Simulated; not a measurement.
# Relaxation around Ag on the Zn site in ZnO

Ag on the Zn site in ZnO, a crystal with space group P6₃mc: charge state +1, in a supercell of 72 atoms. The atoms were relaxed with r²SCAN.

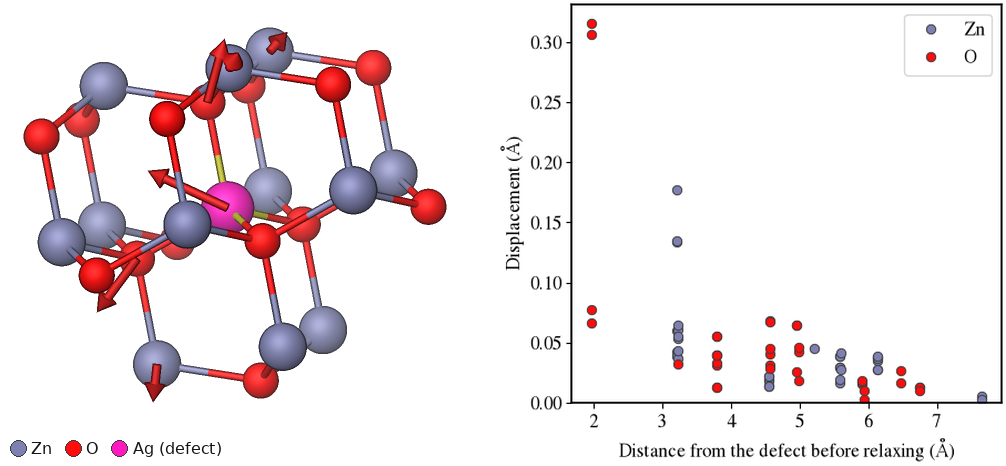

Left: the surroundings of the defect before relaxing, with arrows 4 times as long as the displacements. Right: how far each other atom moves.

The nearest neighbours of the Ag atom are four O. Their distance from it grows from 1.97 to 2.17 Å on average. They don't all do so alike: afterwards they lie between 2.07 and 2.27 Å away. Ag itself leaves the site's centre by 0.41 Å. The largest displacement of another atom is 0.32 Å; beyond 4.9 Å, half the shortest distance between a defect and its periodic image, no atom moves by more than 0.07 Å.

The run (relaxation of atoms, r2SCAN, Zn35AgO36, 72 atoms, charge +1, k-mesh 1×1×1, cutoff 500 eV) took 6.6 min on 8 threads of Arm Neoverse V1, shared host.
